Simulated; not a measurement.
**HfO₂: single-point calculation**

The run: single-point calculation of HfO₂ (Pca2₁, 12 atoms in the cell). Method and program: DFT, r2SCAN, plane waves, PAW, no spin polarisation.

The structure derives from a Materials Project entry. Figures and captions count atoms from 1; the log counts them from 0 in places.

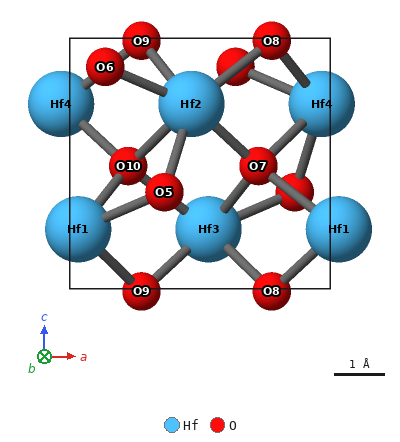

**Figure 1.** The structure (ball-and-stick view of the cell of the calculation, along the b axis; atoms are numbered from 1 in the order of the input).

The input
```yaml
crystal:
  lattice:
    - [5.3100948891, 0.0, 0.0]
    - [0.0, 5.0708324349, 0.0]
    - [0.0, 0.0, 5.1080903853]
  atoms:
    - { symbol: Hf, position: [0.0328201312, 0.2654741659, 0.2376312626] }
    - { symbol: Hf, position: [0.4671798688, 0.2654741659, 0.7376312626] }
    - { symbol: Hf, position: [0.5328201312, 0.7345258341, 0.2376312626] }
    - { symbol: Hf, position: [0.9671798688, 0.7345258341, 0.7376312626] }
    - { symbol: O, position: [0.3636243918, 0.064179384, 0.3855120943] }
    - { symbol: O, position: [0.1363756082, 0.064179384, 0.8855120943] }
    - { symbol: O, position: [0.7244165819, 0.4663986729, 0.489856643] }
    - { symbol: O, position: [0.7755834181, 0.4663986729, 0.989856643] }
    - { symbol: O, position: [0.2755834181, 0.5336013271, 0.989856643] }
    - { symbol: O, position: [0.2244165819, 0.5336013271, 0.489856643] }
    - { symbol: O, position: [0.8636243918, 0.935820616, 0.3855120943] }
    - { symbol: O, position: [0.6363756082, 0.935820616, 0.8855120943] }
kpoints:
  mp_grid: { grid: [5, 5, 5] }
hamiltonian:
  xc: r2scan
scf:
  occupations: { method: gaussian, width: 0.02 }
output:
  forces: true
  eigenvalues: true
  stress: true
accuracy: high
```

Hardware: 2 threads of AMD EPYC (Zen 5), 176 GiB of memory available, shared host.

Run as:
```bash
dft run input.yaml --threads 2 --pin off --max-ram 5120MiB --backend cpu --events-out ev --progress --plain --runs-dir out
```

Output
```
Engine: dft, x86_64-unknown-linux-gnu
Pseudopotentials: kind: paw
Pseudopotential: Hf, paw, valence charge 26, recommended cutoff 500 eV (meta_gga), Hf.paw
Pseudopotential: O, paw, valence charge 6, recommended cutoff 500 eV (meta_gga), O.paw
Functional definition: r2SCAN
  parameter k0 = 0.174
  parameter k1 = 0.065
  parameter a1 = 4.9479
  exchange = r2scan_x(k0 = k0, k1 = k1, a1 = a1)
  correlation = r2scan_c
Crystal: 12 atoms, lattice volume = 137.544 Å³
Basis set: ecut = 500 eV, 3519 PW (Γ), exchange–correlation on 225×225×225 points (125 copies of the dense FFT grid, shifted against one another)
Bands: 92, of which v1, the nominal top of the filled ones, is band 76 counted from 1 (75 counted from 0)
Symmetry: 4 space group operations
Space group: Pca21 (ITA 29), of the structure as read, at distance tolerance 5.2e-5 Å
k-points: 27 of 125 (time reversal used)
Non-local potential: Hf, projectors of the file, l = 0: 3, l = 1: 2, l = 2: 2, l = 3: 3
Non-local potential: O, projectors of the file, l = 0: 2, l = 1: 2, l = 2: 1
PAW form: soft (Blöchl's): semilocal exchange-correlation on the pseudo side does not see the compensation charge
PAW frozen core: Hf, regenerated for the run's functional (the file was generated under x = pbe(κ = 0.804, μ = 0.2195149727645171), c = pbe(β = 0.06672455060314922))
PAW frozen core: O, regenerated for the run's functional (the file was generated under x = pbe(κ = 0.804, μ = 0.2195149727645171), c = pbe(β = 0.06672455060314922))
PAW one-centre angular grid: Hf, 974 points (default); XC on 160 Gauss nodes
PAW one-centre angular grid: O, 302 points (default); XC on 160 Gauss nodes
Initial density: superposition of atomic densities (neutral atoms: chi_scale 0, normalization atom), corrected by the library's trained network
Initial wavefunctions: pseudopotential atomic-orbital guess
Functional: x = r2scan, c = r2scan; τ floored in thin density (d = 2e-4 eV/Å³)
SCF iter   1: F=—  HF=-67505.231391 eV  |F-HF|=—  |Δ(HF+E_count)|=         —  Δρ=1.11e-2  dr2=1.50e-1  dr2_τ=8.18e-1  ethr=1.77e-3  ⟨swp⟩=6.0  Hψ=7753  notcnv=0  defer=84
preconditioner: auto → Resta (q_TF=auto, 2.774 Å⁻¹)  ε∞=5.0  [insulator: Δε(μ)=5.128 eV  Ē_g=19.108 eV  σ=0.020 eV  W_gap=1.00  n_scr=56 (ndim 8)  ℏωp=38.0 eV  f_vac=0.047  D(μ)=0.00/eV (n_scr^D=0)  ε∞_Penn≈5.0]
SCF iter   2: F=—  HF=-67505.413484 eV  |F-HF|=—  |Δ(HF+E_count)|=   1.82e-1  Δρ=5.67e-3  dr2=3.34e-2  dr2_τ=5.70e-3  ethr=9.86e-5  ⟨swp⟩=2.0  Hψ=5091  notcnv=0  defer=256
SCF iter   3: F=—  HF=-67505.411591 eV  |F-HF|=—  |Δ(HF+E_count)|=   1.89e-3  Δρ=3.40e-3  dr2=6.98e-3  dr2_τ=1.55e-3  ethr=2.19e-5  ⟨swp⟩=2.0  Hψ=3808  notcnv=0  defer=148
automatic band count: iteration 3 solves 88 bands in place of 92: the levels show a gap, and the empty bands left out lie too high to hold charge; the band table lists the bands solved (type scf.n_extra_bands for more)
SCF iter   4: F=—  HF=-67505.411779 eV  |F-HF|=—  |Δ(HF+E_count)|=   1.88e-4  Δρ=8.75e-4  dr2=9.10e-4  dr2_τ=1.59e-4  ethr=4.59e-6  ⟨swp⟩=2.1  Hψ=3992  notcnv=0  defer=148
SCF iter   5: F=—  HF=-67505.411785 eV  |F-HF|=—  |Δ(HF+E_count)|=   5.40e-6  Δρ=2.22e-4  dr2=3.63e-5  dr2_τ=7.38e-6  ethr=5.98e-7  ⟨swp⟩=2.0  Hψ=4124  notcnv=0  defer=148
SCF iter   6: F=—  HF=-67505.411649 eV  |F-HF|=—  |Δ(HF+E_count)|=   1.36e-4  Δρ=9.06e-5  dr2=1.01e-5  dr2_τ=1.71e-6  ethr=2.39e-8  ⟨swp⟩=2.0  Hψ=4071  notcnv=0  defer=148
SCF iter   7: F=—  HF=-67505.411649 eV  |F-HF|=—  |Δ(HF+E_count)|=   1.30e-7  Δρ=1.90e-5  dr2=3.39e-7  dr2_τ=5.07e-8  ethr=6.62e-9  ⟨swp⟩=2.0  Hψ=3848  notcnv=0  defer=148
iter 8 met the thresholds in force, and the SCF goes on for the forces or the stress (scf.convergence.dr2_threshold)
SCF iter   8: F=-67505.411649 eV  HF=-67505.411649 eV  |F-HF|=2.10e-8  |Δ(HF+E_count)|=   1.69e-7  Δρ=6.77e-6  dr2=6.29e-8  dr2_τ=4.34e-9  ethr=6.58e-11  ⟨swp⟩=9.2  Hψ=10200  notcnv=0
SCF iter   9: F=—  HF=-67505.411649 eV  |F-HF|=—  |Δ(HF+E_count)|=   5.94e-9  Δρ=1.03e-6  dr2=1.42e-9  dr2_τ=1.80e-10  ethr=4.14e-11  ⟨swp⟩=2.0  Hψ=3848  notcnv=0
SCF iter  10: F=—  HF=-67505.411649 eV  |F-HF|=—  |Δ(HF+E_count)|=  2.04e-10  Δρ=2.35e-7  dr2=6.50e-11  dr2_τ=7.96e-12  ethr=1.00e-12  ⟨swp⟩=4.9  Hψ=8746  notcnv=0
SCF iter  11: F=-67505.411649 eV  HF=-67505.411649 eV  |F-HF|=4.37e-11  |Δ(HF+E_count)|=  4.37e-11  Δρ=1.11e-7  dr2=1.07e-11  dr2_τ=3.33e-12  ethr=1.00e-12  ⟨swp⟩=5.0  Hψ=9064  notcnv=0
SCF 1 converged in 11 iterations: F = -67505.411649 eV  dr2 = 1.07e-11
  greatest PAW one-centre occupation: 0.999 electrons in one spin orbital (limit 2), on the Hf atom at site 3 (counted from 0), in its partial waves of l = 3
```

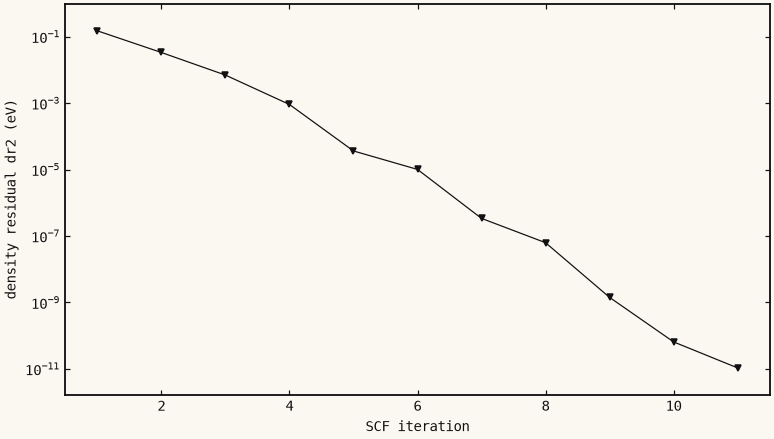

**Figure 2.** Convergence of the self-consistent field: density residual dr2 against the SCF iteration. The residual falls at every step.

```
SCF converged after 11 iterations
Free energy (F): -67505.411649 eV
Harris-Foulkes:  -67505.411649 eV  (|F-HF|=4.37e-11)
Internal energy: -67505.411649 eV  (E = F + TS)
E sigma→0 (E₀):  -67505.411649 eV
Fermi energy:    16.447148 eV
--- Per-component energies (eV) ---
  E_band       = -80.293721
  E_kinetic    = 3090.776628
  E_local      = -23913.039202  (includes V_loc(G=0)·N_el)
  E_nonlocal   = -4610.479970
  E_hartree    = 10929.119464
  E_xc         = -1721.560722
  E_vxc        = -2018.040983  (∫ρ·V_xc dr)
  E_paw        = -29084.787820  (= ΣΔE_a)
  E_vpaw       = 5401.469812  (= ΣTr[D̂ρ^β])
  E_aug_tail   = 0.008002  (compensation charges beyond the density's cutoff)
  E_vtau       = 110.773136  (kinetic-family band-sum trace: ∫τ·v_τ [+ j·A + Jᵃ·Aᵃ] dr)
  E_ewald      = -22196.478590
  E_core_change = 1.030560  (= ΣΔE_core)
  E_smearing   = -0.000000  (= −TS)
  E_closure    = -0.000000  (closes the sum)
  Σ components = -67505.411649   (vs F -67505.411649, Δ=0.00e0)
--- Forces (eV/Å), atoms counted from 1 ---
  atom   1  Hf     0.00008141    -0.00054059     0.00000788
  atom   2  Hf    -0.00008141    -0.00054059     0.00000788
  atom   3  Hf     0.00008141     0.00054059     0.00000788
  atom   4  Hf    -0.00008141     0.00054059     0.00000788
  atom   5  O     -0.00007511     0.00006039    -0.00010501
  atom   6  O      0.00007511     0.00006039    -0.00010501
  atom   7  O      0.00012575     0.00000985     0.00009691
  atom   8  O     -0.00012575     0.00000985     0.00009691
  atom   9  O     -0.00012575    -0.00000985     0.00009691
  atom  10  O      0.00012575    -0.00000985     0.00009691
  atom  11  O     -0.00007511    -0.00006039    -0.00010501
  atom  12  O      0.00007511    -0.00006039    -0.00010501
  max |Σ_I F_I| component: 8.55e-7 eV/Å
--- Stress (GPa, compression-positive) ---
       -5.905420       0.000000       0.000000
        0.000000      -5.911962       0.000000
        0.000000       0.000000      -5.906166
  P = ⅓ Tr σ = -5.9078 GPa (-59.078 kbar)
--- Band table (eV; the first three rows and the last of 27) ---
  k-point 0: bands = ["-48.1162", "-48.0991", "-48.0991", "-48.0972", "-16.4549", "-16.4275", "-16.4249", "-16.1931", "-16.1559", "-16.1172", "-16.1135", "-16.1093", "-16.1077", "-16.0070", "-16.0017", "-16.0007", "-5.0339", "-3.7042", "-3.5662", "-3.5077", "-3.0870", "-3.0520", "-2.9470", "-2.9079", "3.5075", "3.5138", "3.5184", "3.5214", "3.5260", "3.5287", "3.5287", "3.5308", "3.5317", "3.5370", "3.5381", "3.5414", "3.5426", "3.5437", "3.5473", "3.5491", "3.5497", "3.5522", "3.5523", "3.5550", "3.5602", "3.5697", "3.5699", "3.5722", "3.5889", "3.5960", "3.5999", "3.6684", "8.5536", "8.6214", "8.8045", "9.3652", "9.5526", "9.5840", "10.8165", "10.8681", "10.9620", "10.9874", "11.4237", "11.7495", "11.7760", "12.1792", "12.1927", "12.3729", "12.6099", "12.7307", "12.8711", "12.9739", "13.2991", "13.7884", "13.9131", "13.9798", "19.3545", "19.5927", "19.7824", "20.0858", "20.1295", "20.2980", "20.3685", "20.5033", "20.6850", "21.1912", "21.4583", "21.5199"]
  k-point 1: bands = ["-48.1143", "-48.0991", "-48.0991", "-48.0990", "-16.4189", "-16.4100", "-16.3993", "-16.2284", "-16.1457", "-16.1364", "-16.1261", "-16.1150", "-16.0819", "-16.0352", "-16.0163", "-16.0124", "-4.8758", "-3.6913", "-3.6099", "-3.5351", "-3.1790", "-3.0314", "-2.9517", "-2.9429", "3.5068", "3.5148", "3.5169", "3.5207", "3.5268", "3.5273", "3.5288", "3.5317", "3.5352", "3.5352", "3.5370", "3.5398", "3.5424", "3.5436", "3.5473", "3.5492", "3.5505", "3.5537", "3.5555", "3.5597", "3.5622", "3.5685", "3.5685", "3.5695", "3.5856", "3.5976", "3.5980", "3.6574", "8.6960", "8.7400", "8.9555", "9.4332", "9.6557", "9.9634", "10.5236", "10.5968", "10.8243", "11.0832", "11.1692", "11.6504", "11.8111", "11.9871", "12.2248", "12.5470", "12.5839", "12.7379", "12.9384", "12.9742", "13.0626", "13.7166", "13.8528", "13.8938", "19.2416", "19.5804", "19.6516", "20.0077", "20.1850", "20.3703", "20.3891", "20.4981", "21.0809", "21.3928", "21.6269", "21.7012"]
  k-point 2: bands = ["-48.1096", "-48.1038", "-48.0991", "-48.0991", "-16.3662", "-16.3283", "-16.3280", "-16.2997", "-16.2064", "-16.1773", "-16.1242", "-16.1156", "-16.0635", "-16.0586", "-16.0388", "-16.0381", "-4.4575", "-3.9411", "-3.6530", "-3.5949", "-3.1866", "-3.0648", "-2.9860", "-2.9501", "3.5069", "3.5098", "3.5198", "3.5211", "3.5226", "3.5241", "3.5281", "3.5303", "3.5390", "3.5391", "3.5407", "3.5430", "3.5435", "3.5456", "3.5477", "3.5478", "3.5536", "3.5540", "3.5561", "3.5567", "3.5656", "3.5658", "3.5687", "3.5701", "3.5861", "3.5921", "3.6062", "3.6303", "8.8038", "9.0837", "9.5221", "9.7574", "9.9841", "10.1171", "10.1708", "10.1844", "10.4532", "11.1224", "11.1432", "11.3573", "11.7503", "11.9838", "12.0014", "12.1983", "12.2533", "12.4774", "13.0478", "13.0483", "13.4882", "13.6713", "13.7561", "13.7663", "19.0701", "19.2188", "19.6384", "19.7936", "20.4026", "20.4380", "20.4545", "20.5802", "21.6913", "21.7652", "21.7788", "21.8035"]
  k-point 26: bands = ["-48.1050", "-48.1034", "-48.1019", "-48.1013", "-16.4260", "-16.4153", "-16.4013", "-16.3811", "-16.1134", "-16.0933", "-16.0772", "-16.0641", "-16.0557", "-16.0477", "-16.0380", "-16.0265", "-4.1087", "-3.9687", "-3.8994", "-3.8472", "-3.0851", "-3.0219", "-3.0124", "-2.9440", "3.5128", "3.5162", "3.5172", "3.5191", "3.5256", "3.5263", "3.5287", "3.5295", "3.5353", "3.5370", "3.5398", "3.5414", "3.5425", "3.5442", "3.5454", "3.5473", "3.5534", "3.5551", "3.5559", "3.5586", "3.5672", "3.5683", "3.5704", "3.5718", "3.5895", "3.5923", "3.5952", "3.5984", "9.5037", "9.7060", "9.7900", "9.8804", "9.9956", "10.0450", "10.1540", "10.3527", "10.8723", "11.0829", "11.2795", "11.3428", "11.7039", "11.7902", "11.9747", "12.1688", "12.3664", "12.4570", "12.4740", "12.6496", "12.9601", "13.1856", "13.2412", "13.4078", "18.9387", "19.2088", "19.2161", "19.4970", "20.1116", "20.1918", "20.3686", "20.5624", "21.0238", "21.3016", "21.4062", "21.6809"]
```

Summary

| quantity | value |
| --- | --- |
| outcome | converged |
| space group (tolerance 0.01 Å) | Pca2₁ (29) |
| electrons treated | 152 |
| free energy | −67505.4116 eV |
| Fermi energy | 16.447 eV |
| gap on the k-point mesh | 4.93 eV |
| pressure | −5.91 GPa |
| largest force (length of the vector) | 0.001 eV/Å |
| wall time | 23 s (CPU time 45 s) |
| peak memory | 1.2 GiB |

Settings chosen away from the usual ones: kpoints.mp_grid.grid set to [5, 5, 5] (from [6, 6, 6]); accuracy set to high; basis.ecutwfc removed. These settings are looser than, or depart from, a standard set-up, so the numbers are not reference values for this system. Spin–orbit coupling is left out, which matters for Hf.
